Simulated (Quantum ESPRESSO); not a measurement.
# Monolayer T-ZrS2, strain +3 %: surface electronic structure, part 3 of 3

How far below the vacuum do the levels of monolayer T-ZrS2, strain +3 % lie, and where along the normal do they sit?

Quantum ESPRESSO 7.5; DFT, PBEsol, plane waves, ultrasoft GBRV pseudopotentials, scalar-relativistic.

So far: The starting structure; Relaxation; Self-consistent run; Planar potential and vacuum level.

### 5. Bands by layer

The bands are solved at chosen points on the fixed potential, and their plane-wave coefficients give each state's share by layer.

Input file bands.in:

```
&control
  calculation = 'bands'
  prefix = 'pes'
  outdir = './tmp'
  pseudo_dir = './pp'
  verbosity = 'high'
/
&system
  ibrav = 0
  nat = 3
  ntyp = 2
  ecutwfc = 40.0
  ecutrho = 200.0
  occupations = 'smearing'
  nbnd = 20
  smearing = 'fd'
  degauss = 0.00147
/
&electrons
  conv_thr = 1.8e-08
  mixing_beta = 0.3
  electron_maxstep = 120
  mixing_mode = 'local-TF'
  diago_full_acc = .true.
/
ATOMIC_SPECIES
S 32.0600 s_pbesol_v1.4.uspp.F.UPF
Zr 91.2240 zr_pbesol_v1.uspp.F.UPF
CELL_PARAMETERS angstrom
 3.738898920 0.000000000 0.000000000
 -1.869449460 3.237979940 0.000000000
 0.000000000 0.000000000 17.915640830
ATOMIC_POSITIONS crystal
S 0.333333330 0.666666670 0.577645410
Zr 0.000000000 0.000000000 0.500000000
S 0.666666670 0.333333330 0.422354590
K_POINTS crystal
48
 0.33333333 0.33333333 0.00000000 1
 0.31666667 0.31666667 0.00000000 1
 0.30000000 0.30000000 0.00000000 1
 0.28333333 0.28333333 0.00000000 1
 0.26666667 0.26666667 0.00000000 1
 0.25000000 0.25000000 0.00000000 1
 ! [... 40 more points ...]
 0.36666667 0.26666667 0.00000000 1
 0.35000000 0.30000000 0.00000000 1
```

Run with:

```bash
OMP_NUM_THREADS=1 mpirun -n 4 pw.x -nk 4 -in bands.in > bands.out
```

The program printed:

```text
[banner, memory and clock lines left out]
Program PWSCF v.7.5 starts

          URL

     Atomic positions and unit cell read from directory:
     ./tmp/pes.save/

     Message from routine setup:
     using ibrav=0 with symmetry is DISCOURAGED, use correct ibrav instead

     G-vector sticks info

     bravais-lattice index     =            0
     lattice parameter (alat)  =       7.0655  a.u.
     unit-cell volume          =    1463.6823 (a.u.)^3
     number of atoms/cell      =            3
     number of atomic types    =            2
     number of electrons       =        24.00
     number of Kohn-Sham states=           20
     kinetic-energy cutoff     =      40.0000  Ry
     charge density cutoff     =     200.0000  Ry
     Exchange-correlation= SLA  PW   PSX  PSC
                           (   1   4  10   8   0   0   0)

     celldm(1)=   7.065495  celldm(2)=   0.000000  celldm(3)=   0.000000
     celldm(4)=   0.000000  celldm(5)=   0.000000  celldm(6)=   0.000000

     crystal axes: (cart. coord. in units of alat)
               a(1) = (   1.000000   0.000000   0.000000 )
               a(2) = (  -0.500000   0.866025   0.000000 )
               a(3) = (   0.000000   0.000000   4.791689 )

     reciprocal axes: (cart. coord. in units 2 pi/alat)
               b(1) = (  1.000000  0.577351 -0.000000 )
               b(2) = (  0.000000  1.154701  0.000000 )
               b(3) = (  0.000000 -0.000000  0.208695 )

     PseudoPot. # 1 for S  read from file:
     ./pp/s_pbesol_v1.4.uspp.F.UPF
     Pseudo is Ultrasoft + core correction, Zval =  6.0
     Generated by new atomic code, or converted to UPF format
     Using radial grid of  907 points,  6 beta functions with:
                l(1) =   0
                l(2) =   0
                l(3) =   1
                l(4) =   1
                l(5) =   2
                l(6) =   2
     Q(r) pseudized with  8 coefficients,  rinner =    1.300   1.300   1.300
                                                       1.300   1.300

     PseudoPot. # 2 for Zr read from file:
     ./pp/zr_pbesol_v1.uspp.F.UPF
     Pseudo is Ultrasoft + core correction, Zval = 12.0
     Generated by new atomic code, or converted to UPF format
     Using radial grid of  887 points,  6 beta functions with:
                l(1) =   0
                l(2) =   0
                l(3) =   1
                l(4) =   1
                l(5) =   2
                l(6) =   2
     Q(r) pseudized with  6 coefficients,  rinner =    1.200   1.200   1.200
                                                       1.200   1.200

     atomic species   valence    mass     pseudopotential
     S                 6.00    32.06000     S ( 1.00)
     Zr               12.00    91.22400     Zr( 1.00)

     12 Sym. Ops., with inversion, found

                                    s                        frac. trans.

      isym =  1     identity

 cryst.   s( 1) = (     1          0          0      )
                  (     0          1          0      )
                  (     0          0          1      )

 cart.    s( 1) = (  1.0000000 -0.0000000  0.0000000 )
                  (  0.0000000  1.0000000  0.0000000 )
                  (  0.0000000  0.0000000  1.0000000 )

      isym =  2     180 deg rotation - cart. axis [1,0,0]

 cryst.   s( 2) = (     1          0          0      )
                  (    -1         -1          0      )
                  (     0          0         -1      )

 cart.    s( 2) = (  1.0000000  0.0000000  0.0000000 )
                  (  0.0000000 -1.0000000  0.0000000 )
                  (  0.0000000  0.0000000 -1.0000000 )

      isym =  3     120 deg rotation - cryst. axis [0,0,1]

 cryst.   s( 3) = (     0          1          0      )
                  (    -1         -1          0      )
                  (     0          0          1      )

 cart.    s( 3) = ( -0.5000000 -0.8660258  0.0000000 )
                  (  0.8660250 -0.5000000  0.0000000 )
                  (  0.0000000  0.0000000  1.0000000 )

      isym =  4     120 deg rotation - cryst. axis [0,0,-1]

 cryst.   s( 4) = (    -1         -1          0      )
                  (     1          0          0      )
                  (     0          0          1      )

 cart.    s( 4) = ( -0.5000000  0.8660258  0.0000000 )
                  ( -0.8660250 -0.5000000  0.0000000 )
                  (  0.0000000  0.0000000  1.0000000 )

      isym =  5     180 deg rotation - cryst. axis [0,1,0]

 cryst.   s( 5) = (    -1         -1          0      )
[...]
cart.    s( 5) = ( -0.5000000 -0.8660258  0.0000000 )
[...]
isym =  6     180 deg rotation - cryst. axis [1,1,0]

 cryst.   s( 6) = (     0          1          0      )
[...]
cart.    s( 6) = ( -0.5000000  0.8660258  0.0000000 )
[...]
isym =  7     inversion

 cryst.   s( 7) = (    -1          0          0      )
[...]
cart.    s( 7) = ( -1.0000000  0.0000000  0.0000000 )
[...]
isym =  8     inv. 180 deg rotation - cart. axis [1,0,0]

 cryst.   s( 8) = (    -1          0          0      )
[...]
cart.    s( 8) = ( -1.0000000 -0.0000000  0.0000000 )
[...]
isym =  9     inv. 120 deg rotation - cryst. axis [0,0,1]

 cryst.   s( 9) = (     0         -1          0      )
[...]
cart.    s( 9) = (  0.5000000  0.8660258  0.0000000 )
[...]
isym = 10     inv. 120 deg rotation - cryst. axis [0,0,-1]

 cryst.   s(10) = (     1          1          0      )
[...]
cart.    s(10) = (  0.5000000 -0.8660258  0.0000000 )
[...]
isym = 11     inv. 180 deg rotation - cryst. axis [0,1,0]

 cryst.   s(11) = (     1          1          0      )
                  (     0         -1          0      )
                  (     0          0          1      )

 cart.    s(11) = (  0.5000000  0.8660258  0.0000000 )
                  (  0.8660250 -0.5000000  0.0000000 )
                  (  0.0000000  0.0000000  1.0000000 )

      isym = 12     inv. 180 deg rotation - cryst. axis [1,1,0]

 cryst.   s(12) = (     0         -1          0      )
                  (    -1          0          0      )
                  (     0          0          1      )

 cart.    s(12) = (  0.5000000 -0.8660258  0.0000000 )
                  ( -0.8660250 -0.5000000  0.0000000 )
                  (  0.0000000  0.0000000  1.0000000 )

   Cartesian axes

     site n.     atom                  positions (alat units)
         1        S      tau(   1) = (  -0.0000000   0.5773500   2.7678972  )
[...]
k(    7) = (   0.2333333   0.4041454   0.0000000), wk =   0.0416667
        k(    8) = (   0.2166667   0.3752779   0.0000000), wk =   0.0416667
        k(    9) = (   0.2000000   0.3464103   0.0000000), wk =   0.0416667
        k(   10) = (   0.1833333   0.3175428   0.0000000), wk =   0.0416667
        k(   11) = (   0.1666667   0.2886753   0.0000000), wk =   0.0416667
        k(   12) = (   0.1500000   0.2598077   0.0000000), wk =   0.0416667
        k(   13) = (   0.1333333   0.2309402   0.0000000), wk =   0.0416667
        k(   14) = (   0.1166667   0.2020727   0.0000000), wk =   0.0416667
        k(   15) = (   0.1000000   0.1732052   0.0000000), wk =   0.0416667
        k(   16) = (   0.0833333   0.1443376   0.0000000), wk =   0.0416667
[...]
cryst. coord.
[...]
k(   41) = (   0.4666667   0.0666667   0.0000000), wk =   0.0416667
        k(   42) = (   0.4500000   0.1000000   0.0000000), wk =   0.0416667
        k(   43) = (   0.4333333   0.1333333   0.0000000), wk =   0.0416667
        k(   44) = (   0.4166667   0.1666667   0.0000000), wk =   0.0416667
        k(   45) = (   0.4000000   0.2000000   0.0000000), wk =   0.0416667
        k(   46) = (   0.3833333   0.2333333   0.0000000), wk =   0.0416667
        k(   47) = (   0.3666667   0.2666667   0.0000000), wk =   0.0416667
        k(   48) = (   0.3500000   0.3000000   0.0000000), wk =   0.0416667

     Dense  grid:    69825 G-vectors     FFT dimensions: (  32,  32, 160)

     Smooth grid:    50099 G-vectors     FFT dimensions: (  30,  30, 144)

     Dynamical RAM for                 wfc:       1.91 MB

     Dynamical RAM for     wfc (w. buffer):       1.91 MB

     Dynamical RAM for           str. fact:       2.13 MB

     Dynamical RAM for           local pot:       0.00 MB

     Dynamical RAM for          nlocal pot:       5.15 MB

     Dynamical RAM for                qrad:       2.27 MB

     Dynamical RAM for          rho,v,vnew:       6.95 MB

     Dynamical RAM for           G-vectors:       4.38 MB

     Dynamical RAM for          h,s,v(r/c):       0.07 MB

     Dynamical RAM for          <psi|beta>:       0.02 MB

     Dynamical RAM for                 psi:       3.82 MB

     Dynamical RAM for                hpsi:       3.82 MB

     Dynamical RAM for                spsi:       3.82 MB

     Dynamical RAM for      wfcinit/wfcrot:       3.83 MB

     Dynamical RAM for           addusdens:      50.87 MB

     The potential is recalculated from file :
     ./tmp/pes.save/charge-density

     negative rho (up, down):  6.381E-02 0.000E+00
     Starting wfcs are   21 randomized atomic wfcs

     Band Structure Calculation
     Davidson diagonalization with overlap

     Computing kpt #:     1  of    12 on this pool

     Computing kpt #:     2  of    12 on this pool

     Computing kpt #:     3  of    12 on this pool

     Computing kpt #:     4  of    12 on this pool

     Computing kpt #:     5  of    12 on this pool

     Computing kpt #:     6  of    12 on this pool

     Computing kpt #:     7  of    12 on this pool

     Computing kpt #:     8  of    12 on this pool

     Computing kpt #:     9  of    12 on this pool

     Computing kpt #:    10  of    12 on this pool

     Computing kpt #:    11  of    12 on this pool

     Computing kpt #:    12  of    12 on this pool

     ethr =  7.50E-11,  avg # of iterations = 64.9

     End of band structure calculation

          k = 0.3333 0.5774 0.0000 (  6315 PWs)   bands (ev):

   -51.0800 -29.1998 -29.1998 -29.1318 -13.4728 -13.4728  -5.4804  -5.4804
    -5.3745  -3.9561  -3.9561  -3.7319  -0.1367   0.8658   0.8658   2.9749
     2.9749   6.4713   6.6195   6.7110

          k = 0.3167 0.5485 0.0000 (  6305 PWs)   bands (ev):

   -51.0801 -29.2108 -29.1877 -29.1320 -13.4950 -13.4552  -5.5810  -5.4803
    -5.2542  -3.9971  -3.9633  -3.6871  -0.1353   0.8244   0.8957   2.8408
     3.1295   6.4105   6.4496   6.6219

          k = 0.3000 0.5196 0.0000 (  6275 PWs)   bands (ev):

   -51.0803 -29.2193 -29.1754 -29.1326 -13.5140 -13.4511  -5.6862  -5.4738
    -5.0995  -4.0711  -3.9905  -3.5922  -0.1268   0.7702   0.9128   2.7272
     3.2936   6.1756   6.3864   6.5006

          k = 0.2833 0.4907 0.0000 (  6279 PWs)   bands (ev):

   -51.0807 -29.2250 -29.1632 -29.1335 -13.5293 -13.4623  -5.7549  -5.4652
    -4.9546  -4.1388  -4.0383  -3.4786  -0.1108   0.7058   0.9182   2.6340
     3.4418   5.9626   6.2533   6.4308

          k = 0.2667 0.4619 0.0000 (  6275 PWs)   bands (ev):

   -51.0812 -29.2276 -29.1517 -29.1344 -13.5401 -13.4901  -5.7834  -5.4589
    -4.8288  -4.1845  -4.1036  -3.3546  -0.0938   0.6336   0.9227   2.5556
     3.5425   5.7900   6.0883   6.4041

          k = 0.2500 0.4330 0.0000 (  6245 PWs)   bands (ev):

   -51.0819 -29.2269 -29.1432 -29.1331 -13.5463 -13.5345  -5.7714  -5.4586
    -4.7316  -4.1995  -4.1789  -3.2240  -0.0854   0.5553   0.9405   2.4843
     3.5642   5.6729   5.9127   6.4029

          k = 0.2333 0.4041 0.0000 (  6265 PWs)   bands (ev):

   -51.0828 -29.2227 -29.1426 -29.1249 -13.5947 -13.5476  -5.7207  -5.4658
    -4.6766  -4.2495  -4.1795  -3.0902  -0.0915   0.4728   0.9799   2.4160
     3.4916   5.6055   5.7194   6.4038

          k = 0.2167 0.3753 0.0000 (  6263 PWs)   bands (ev):

   -51.0838 -29.2153 -29.1451 -29.1146 -13.6691 -13.5442  -5.6357  -5.4787
    -4.6800  -4.2948  -4.1242  -2.9570  -0.1105   0.3877   1.0362   2.3532
     3.3376   5.5047   5.5499   6.3075

          k = 0.2000 0.3464 0.0000 (  6251 PWs)   bands (ev):

[...]
3.1327   5.2764   5.4615   6.1351

          k = 0.1833 0.3175 0.0000 (  6245 PWs)   bands (ev):

[...]
2.9090   5.0450   5.3246   5.9308

          k = 0.1667 0.2887 0.0000 (  6235 PWs)   bands (ev):

[...]
2.6938   4.8179   5.1529   5.7097

          k = 0.1500 0.2598 0.0000 (  6235 PWs)   bands (ev):

[...]
2.5098   4.5986   4.9663   5.4826

          k = 0.1333 0.2309 0.0000 (  6229 PWs)   bands (ev):

[...]
2.4838   4.3878   4.7789   5.2558

          k = 0.1167 0.2021 0.0000 (  6225 PWs)   bands (ev):

[...]
2.5980   4.1847   4.5989   5.0348

          k = 0.1000 0.1732 0.0000 (  6207 PWs)   bands (ev):

[...]
2.7158   3.9879   4.4306   4.8273

          k = 0.0833 0.1443 0.0000 (  6215 PWs)   bands (ev):

[...]
2.8276   3.7981   4.2767   4.6428

[...]
k = 0.4667 0.3464 0.0000 (  6278 PWs)   bands (ev):

[...]
3.9603   4.3450   5.0450   6.3648

          k = 0.4500 0.3753 0.0000 (  6280 PWs)   bands (ev):

[...]
3.9014   4.5737   5.1793   6.5199

          k = 0.4333 0.4041 0.0000 (  6285 PWs)   bands (ev):

[...]
3.8173   4.8322   5.3623   6.7119

          k = 0.4167 0.4330 0.0000 (  6277 PWs)   bands (ev):

[...]
3.7093   5.1118   5.5851   6.7918

          k = 0.4000 0.4619 0.0000 (  6283 PWs)   bands (ev):

   -51.0807 -29.2426 -29.1438 -29.1339 -13.6210 -13.3719  -6.0510  -5.3662
    -4.6125  -4.2398  -4.0156  -3.4536  -0.2925   0.8277   0.8904   2.7514
     3.5804   5.4079   5.8335   6.7570

          k = 0.3833 0.4907 0.0000 (  6285 PWs)   bands (ev):

   -51.0805 -29.2332 -29.1583 -29.1331 -13.5784 -13.3969  -5.9113  -5.4146
    -4.8275  -4.1541  -4.0072  -3.5250  -0.2064   0.8035   0.9006   2.7336
     3.4353   5.7170   6.0845   6.7348

          k = 0.3667 0.5196 0.0000 (  6271 PWs)   bands (ev):

   -51.0802 -29.2228 -29.1729 -29.1325 -13.5374 -13.4228  -5.7597  -5.4493
    -5.0437  -4.0701  -3.9854  -3.6077  -0.1576   0.8061   0.9031   2.7664
     3.2806   6.0347   6.3017   6.7263

          k = 0.3500 0.5485 0.0000 (  6303 PWs)   bands (ev):

   -51.0801 -29.2116 -29.1870 -29.1320 -13.5012 -13.4484  -5.6020  -5.4708
    -5.2418  -3.9939  -3.9655  -3.6893  -0.1393   0.8312   0.8923   2.8492
     3.1242   6.3540   6.4355   6.7307

     XML data file, pseudopotentials, collected wavefunctions

                                        0.00s GPU  (     863 calls)
```

The job ended after 17 s (4 MPI ranks of AMD EPYC 9R14 (Zen 4), shared host; 65 s of CPU time).

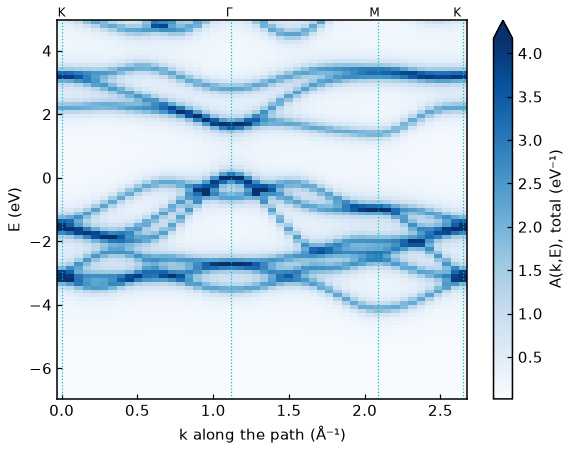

A(k,E), total over k along the path and E. Zero: valence-band maximum.

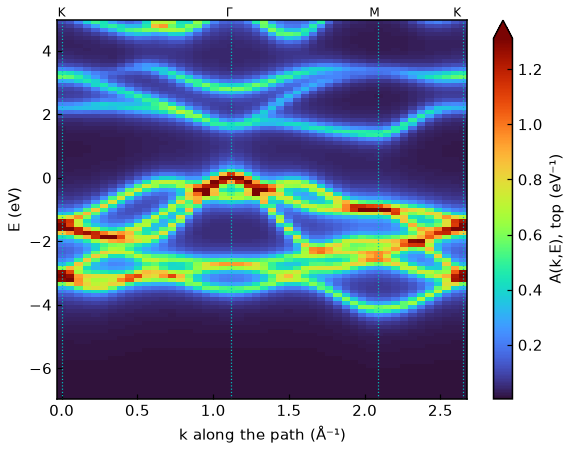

A(k,E), top over k along the path and E. Zero: valence-band maximum.

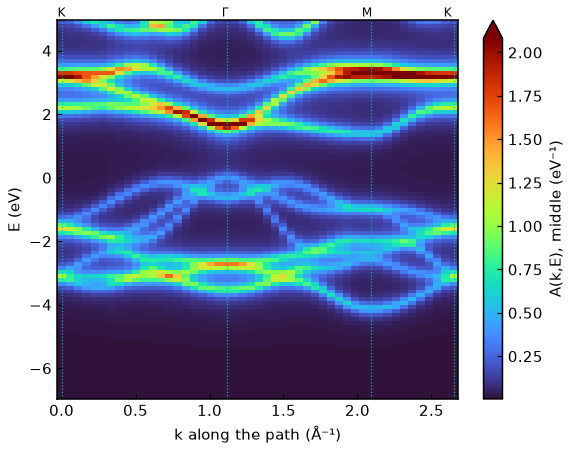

A(k,E), middle over k along the path and E. Zero: valence-band maximum.

Peaks of A(k,E) at the labelled points: for each region the eleven nearest the zero at most, each over 6 % of that point's highest, and the highest may be left out; weight and spread sum the levels within three half widths or 0.3 eV, so near peaks share levels. Peaks of the spectral function, the first 40 of 50 rows:

| point | weight on | E (eV) | A (1/eV) | weight near the peak | rms spread of levels (eV) |
| --- | --- | --- | --- | --- | --- |
| K | total | -3.1 | 5.837 | 3 | 0.05 |
| K | total | -1.6 | 4.982 | 3 | 0.106 |
| K | total | 2.22 | 2.24 | 1 | 0 |
| K | total | 3.22 | 4.322 | 2 | 0 |
| K | top | -3.1 | 1.854 | 0.958 | 0.051 |
| K | top | -1.58 | 1.523 | 0.986 | 0.111 |
| K | top | 2.22 | 0.319 | 0.141 | 0 |
| K | top | 3.22 | 0.613 | 0.282 | 0 |
| K | middle | -3.1 | 1.089 | 0.552 | 0.048 |
| K | middle | -1.6 | 1.268 | 0.629 | 0.064 |
| K | middle | 2.22 | 1.1 | 0.491 | 0 |
| K | middle | 3.22 | 2.366 | 1.1 | 0 |
| Γ | total | -3.52 | 2.288 | 1 | 0 |
| Γ | total | -2.74 | 4.336 | 2 | 0 |
| Γ | total | -0.6 | 2.417 | 1 | 0 |
| Γ | total | 0 | 4.426 | 2 | 0 |
| Γ | total | 1.66 | 4.344 | 2 | 0 |
| Γ | total | 2.82 | 2.24 | 1 | 0 |
| Γ | top | -3.52 | 0.575 | 0.253 | 0 |
| Γ | top | -2.74 | 0.945 | 0.433 | 0 |
| Γ | top | -0.6 | 0.711 | 0.287 | 0 |
| Γ | top | 0 | 1.662 | 0.762 | 0 |
| Γ | top | 1.66 | 0.469 | 0.206 | 0 |
| Γ | top | 2.82 | 0.601 | 0.272 | 0 |
| Γ | middle | -3.52 | 0.91 | 0.401 | 0 |
| Γ | middle | -2.74 | 1.599 | 0.739 | 0 |
| Γ | middle | -0.6 | 0.533 | 0.233 | 0 |
| Γ | middle | 0 | 0.376 | 0.15 | 0 |
| Γ | middle | 1.66 | 2.429 | 1.136 | 0 |
| Γ | middle | 2.82 | 0.538 | 0.23 | 0 |
| M | total | -4.12 | 2.182 | 1 | 0 |
| M | total | -2.56 | 3.012 | 2 | 0.114 |
| M | total | -2.38 | 3.145 | 3 | 0.25 |
| M | total | -2 | 2.642 | 2 | 0.189 |
| M | total | -0.96 | 4.332 | 2 | 0.006 |
| M | total | 1.38 | 2.176 | 1 | 0 |
| M | total | 3.32 | 3.258 | 2 | 0.085 |
| M | top | -4.12 | 0.635 | 0.29 | 0 |
| M | top | -2.56 | 1.02 | 0.659 | 0.114 |
| M | top | -2.38 | 0.99 | 0.954 | 0.25 |

States with weight above 0.08 nearest the zero at K of the zone, within the window kept, -4.1 to 5.0 eV (levels that the program groups as degenerate share a row):

| E (eV) | weight, total | weight, top | weight, middle |
| --- | --- | --- | --- |
| -3.13 | 2.00 | 0.61 | 0.40 |
| -3.02 | 1.00 | 0.34 | 0.16 |
| -1.61 | 2.00 | 0.57 | 0.57 |
| -1.38 | 1.00 | 0.41 | 0.06 |
| 2.21 | 1.00 | 0.14 | 0.49 |
| 3.21 | 2.00 | 0.28 | 1.10 |

States with weight above 0.08 nearest the zero at Γ of the zone, within the window kept, -4.1 to 5.0 eV (levels that the program groups as degenerate share a row):

| E (eV) | weight, total | weight, top | weight, middle |
| --- | --- | --- | --- |
| -3.52 | 1.00 | 0.25 | 0.40 |
| -2.73 | 2.00 | 0.43 | 0.74 |
| -0.61 | 1.00 | 0.29 | 0.23 |
| 0.00 | 2.00 | 0.76 | 0.15 |
| 1.66 | 2.00 | 0.21 | 1.14 |
| 2.82 | 1.00 | 0.27 | 0.23 |

States with weight above 0.08 nearest the zero at M of the zone, within the window kept, -4.1 to 5.0 eV (levels that the program groups as degenerate share a row):

| E (eV) | weight, total | weight, top | weight, middle |
| --- | --- | --- | --- |
| -4.13 | 1.00 | 0.29 | 0.25 |
| -2.59 | 1.00 | 0.36 | 0.15 |
| -2.37 | 1.00 | 0.30 | 0.18 |
| -1.99 | 1.00 | 0.29 | 0.28 |
| -0.98 | 1.00 | 0.36 | 0.12 |
| -0.97 | 1.00 | 0.33 | 0.20 |
| 1.38 | 1.00 | 0.25 | 0.29 |
| 3.23 | 1.00 | 0.03 | 0.79 |
| 3.40 | 1.00 | 0.07 | 0.64 |

### 6. Outcome

| Quantity | Value |
| --- | --- |
| ionisation potential | 6.56 eV |
| electron affinity (Kohn–Sham) | 5.18 eV |

**Reading.** The valence top of monolayer T-ZrS2, strain +3 % lies 6.56 eV below the vacuum and the lowest empty level 5.18 eV. The gap on the path is indirect, from Γ to M. The strain counts from the parent's lattice, not from this functional's own. The affinity uses the Kohn–Sham gap, which is too small, so the true affinity is lower and the true ionisation potential usually higher.

[Logs are printed without paths, hosts, clocks, repeated set-up lines and the standing remarks that a program may print on its own settings, such as how far it seeks lower states.]

[Hosts, paths, dates, database ids (printed as entryN), source tags and the programs' standing remarks are cut or masked in the printed files.]

[Maps of the electrostatic potential energy from the unnamed code leave out the sawtooth potential of an applied field or a dipole correction, so their vacuum need not be flat; work functions include it.]
